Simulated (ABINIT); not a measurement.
# Band structure of Li₂NH

Li₂NH (space group R3m, No. 160), a = 3.603 Å and c = 9.097 Å. The plot shows bands computed with PBEsol in ABINIT (a plane-wave cutoff of 980 eV). Dots are the computed points. Zero is the top of the valence band.

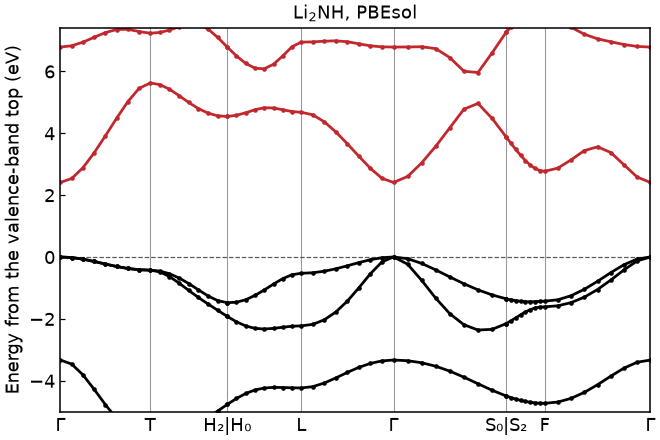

## Questions

1. Where on the path is the highest filled state?
2. Where is the bottom of the conduction band?
3. Is the gap on this path direct, and how large is it?

## Answers

1. At Γ.
2. At Γ.
3. Direct, 2.41 eV.

PBEsol as a rule gives too small a gap, so the measured one is probably larger. The structure is taken as given: this run doesn't tell whether it is the form that the compound takes at room conditions.

Wall times in the study that this comes from, which may hold more runs than are used here (ABINIT, PBEsol, Li2HN, 4 atoms, cutoff 36 Ha), all on 4 MPI ranks of Arm Neoverse V1, shared host:

| run | k-mesh | wall time |
| --- | --- | --- |
| SCF | 8×8×8 | 21 s |
| bands | – | 7.9 s |

Each time is that of one step. Some steps read the files of earlier runs, which need not all be listed here.
